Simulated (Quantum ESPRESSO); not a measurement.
# The O K edge of HfPbO₃: what the core hole does

HfPbO₃ (space group Pm3̄m, No. 221), a = 4.155 Å. The nearest neighbours of the O atom in question are two Hf at 2.08 Å. Quantum ESPRESSO's XSpectra gave the spectrum, with LDA and dipole transitions into the empty bands. The lines are broadened by a Lorentzian of 0.4 eV half width that widens to 1.75 eV at 25 eV.

Both curves are for the same site and scaled to the same mean over the first 19 eV, so a change of the whole doesn't show. Each counts energy from its own lowest empty level, which the hole pulls down as well. On this axis features above it can thus move up, and out of the first few eV.

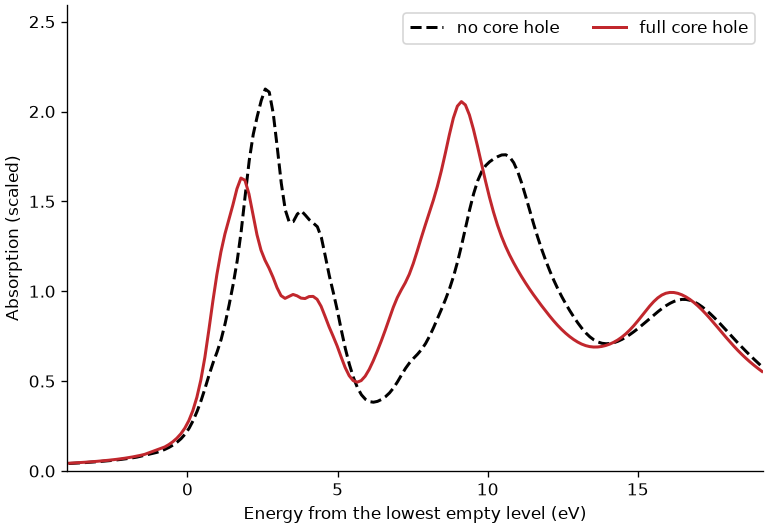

With the hole, the first 6 eV of the scaled curve hold 15 % less weight than without it. Point by point the curves differ by up to 46 % of the greatest height. A strong maximum moves from 2.6 to 1.8 eV and shrinks to 77 % of its height. Only 5.9 Å part a hole from its images, so a larger cell could change the shape somewhat. The cell comes from a calculation, not from diffraction.

What the underlying runs cost (LDA, HfPbO3, cutoff 50 Ry), all on 4 MPI ranks of Intel Xeon Platinum 8375C at 2.90GHz (Ice Lake), shared host:

| program | run | atoms | k-mesh | core hole | wall time |
| --- | --- | --- | --- | --- | --- |
| Quantum ESPRESSO's pw.x | SCF | 5 | 7×7×7 | – | 17 s |
| Quantum ESPRESSO's xspectra.x | absorption spectrum | 5 | 6×6×6 | – | 42 s |
| Quantum ESPRESSO's pw.x | SCF | 10 | 4×4×4 | FCH | 42 s |
| Quantum ESPRESSO's xspectra.x | absorption spectrum | 10 | 6×6×6 | FCH | 3.3 min |

Each time is that of one step. Some steps read the files of earlier runs, which need not all be listed here.

[This study's Quantum ESPRESSO runs used version 7.5.]
